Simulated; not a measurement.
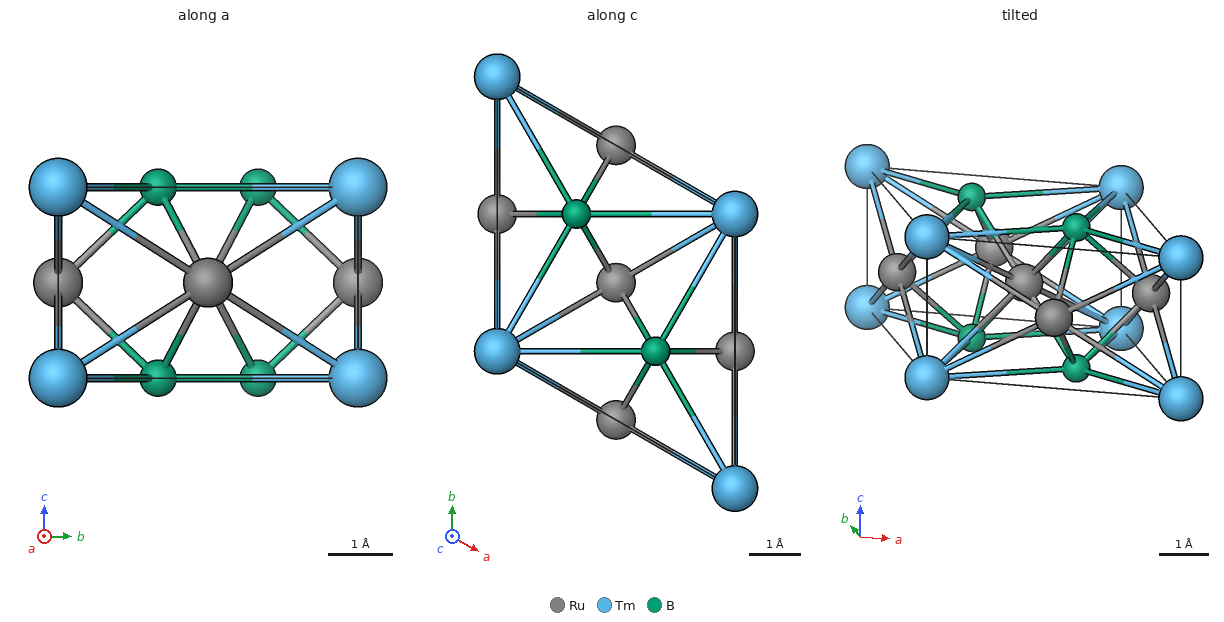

A ball-and-stick rendering, viewed along the a axis, along the c axis and slightly off an axis. Atoms at the boundary of the conventional unit cell (the box) are drawn once for each face, edge or corner they touch. Cell: a = 5.430 Å, b = 5.430 Å, c = 2.995 Å, α = 90.00°, β = 90.00°, γ = 120.00°.

- Formula: TmB2Ru3.
- Space group P6/mmm (No. 191), lattice primitive hexagonal.
- Among the common structure types it is CeCo₃B₂ type.
- Content of the cell: 1 Tm, 2 B, 3 Ru (Z = 1).
- About every B there are six Ru and three Tm (about 2.2 Å to Ru, 3.1 Å to Tm). Not all metal-metal contacts are counted.
- The bonds build a three-dimensional framework.

What is drawn is a structure as deposited in the Crystallography Open Database, scaled to 98.3 % of the listed volume; it hasn't been relaxed. A calculation with the program used it as input.

At this level of theory the cell isn't at rest (compressed, at 4 GPa), so its distances can differ from those at equilibrium, the more so the softer the solid.

Run time: the run behind this (6 atoms in its input) took 10 min of wall time on one thread of Intel Xeon 6975P-C (Granite Rapids), with a peak memory of 1 GiB. The host was shared with other jobs. The program was a development build.
